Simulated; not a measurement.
# The band structure of TiSe₂, by element

TiSe₂ (space group P3̄m1, No. 164), with a = 3.536 Å and c = 6.004 Å. A PBE calculation by the program (a plane-wave cutoff of 420 eV and 12 × 12 × 6 k-points). The size of the dots shows how much of each state lies on each element, as shares of the weight projected on atoms.

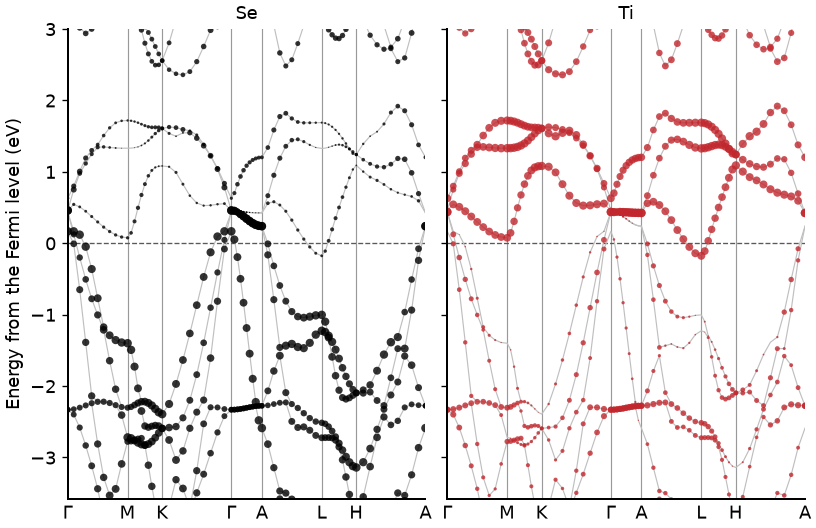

Within 0.3 eV of the Fermi level the states on these lines have 63 % of their weight on Se and 37 % on Ti. The run leaves out spin–orbit coupling, which splits some of these bands by up to a few tenths of an eV.

Measured cost: 7.8 s on 4 threads of Arm Neoverse V2, shared host (SCF, bands and DOS, PBE, TiSe2, 3 atoms, k-mesh 12×12×6, cutoff 420 eV, dense mesh 18×18×8).
